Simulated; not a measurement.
System: LiCl, space group Fm-3m (No. 225).

Structure:
```xyz
2
Lattice="0.0000 2.5648 2.5648 2.5648 0.0000 2.5648 2.5648 2.5648 0.0000" Properties=species:S:1:pos:R:3 pbc="T T T"
Li    0.0000    0.0000    0.0000
Cl    2.5648    2.5648    2.5648
```

Computed with an electronic-structure code: biaxial strain in the xy plane and strain along z of a crystal, fractional coordinates fixed, by plane-wave density functional theory with PAW datasets, free energies less that of the undisturbed cell. Level: r2SCAN, no spin polarisation.

```json
{"setting": "wave cutoff", "value": "500 eV"}
{"setting": "k mesh", "value": "8×8×8"}
{"setting": "occupations", "value": "Gaussian"}
{"setting": "smearing width", "value": "0.05 eV"}
{"setting": "k shift", "value": "(0, 0, 0) (mesh steps)"}
{"setting": "start", "value": "as given"}
```

Describe the result: the map of the energy change over strain zz and strain xx = yy. The grid: strain zz −0.05, −0.025, 0, 0.025, 0.05 ; strain xx = yy −0.05, −0.025, 0, 0.025, 0.05.

At the origin the energy is lower than all eight neighbouring grid points, so a minimum lies at or close to the given structure. The energy change is least, 0.00 meV/atom, at strain zz of 0 and strain xx = yy of 0, and largest, 41.91 meV/atom, at strain zz of −0.05 and strain xx = yy of −0.05. Near the origin the softest direction lies along strain zz, turned by about 20° so that strain xx = yy takes the opposite sign; the curvature across the valley is 4.2 times that along it.

Energy change (meV/atom); rows strain xx = yy, columns strain zz:
```json
{"": "-0.05", "-0.05": "41.91", "-0.025": "29.03", "0": "21.82", "0.025": "18.89", "0.05": "19.14"}
{"": "-0.025", "-0.05": "17.74", "-0.025": "8.14", "0": "3.95", "0.025": "3.81", "0.05": "6.62"}
{"": "0", "-0.05": "7.61", "-0.025": "1.21", "0": "0.00", "0.025": "2.60", "0.05": "7.95"}
{"": "0.025", "-0.05": "8.08", "-0.025": "4.81", "0": "6.51", "0.025": "11.81", "0.05": "19.66"}
{"": "0.05", "-0.05": "16.45", "-0.025": "16.23", "0": "20.76", "0.025": "28.71", "0.05": "39.03"}
```

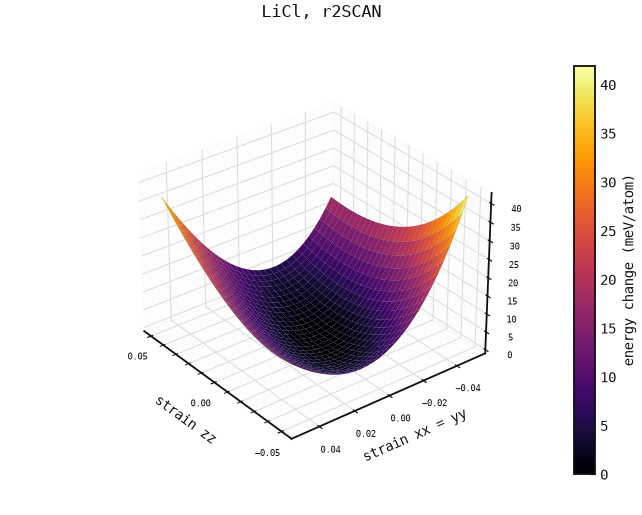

Limits of the calculation: reference crystal is not relaxed.

Time and hardware: 25 of the runs behind this (r2SCAN single point; inputs of 2 atoms) took 1.1 to 3 s of wall time each (median 1.8 s), on one thread of Arm Neoverse V1 or virtual AMD Turin (Zen 5). Launch command: `dft run input.yaml --threads 1 --pin off --max-ram 2560MiB --backend cpu --events-out ev --progress --plain --runs-dir out`. The hosts were shared, so the times are rough. The program was a development build.
